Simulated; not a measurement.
# Ni on the Mg site in MgH₂: how the atoms around it move

Ni on the Mg site in MgH₂, a crystal with space group P4₂/mnm: charge state −1, in a supercell of 72 atoms whose total spin moment was set to 1 μB. The atoms were relaxed with PBEsol.

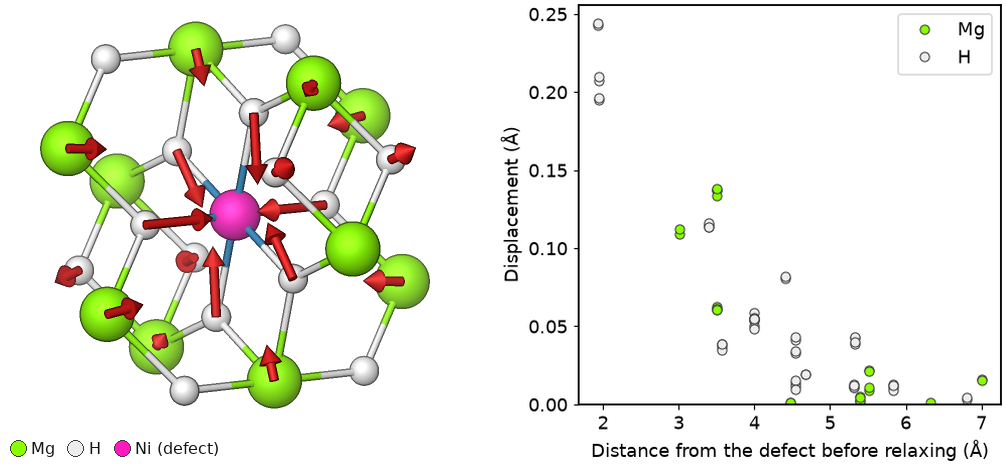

Left: the surroundings of the defect before relaxing, with arrows 6 times as long as the displacements. Right: how far each other atom moves.

The nearest neighbours of the Ni atom are six H. Their distance from it shrinks from 1.94 to 1.74 Å on average. The largest displacement of another atom is 0.24 Å; beyond 4.5 Å, half the shortest distance between a defect and its periodic image, no atom moves by more than 0.05 Å.

Cost of the run (relaxation of atoms, PBEsol, spin-polarised, Mg23NiH48, 72 atoms, charge -1, k-mesh 1×1×1, cutoff 420 eV): 2.8 min of wall time on 4 threads of Arm Neoverse N1, shared host.
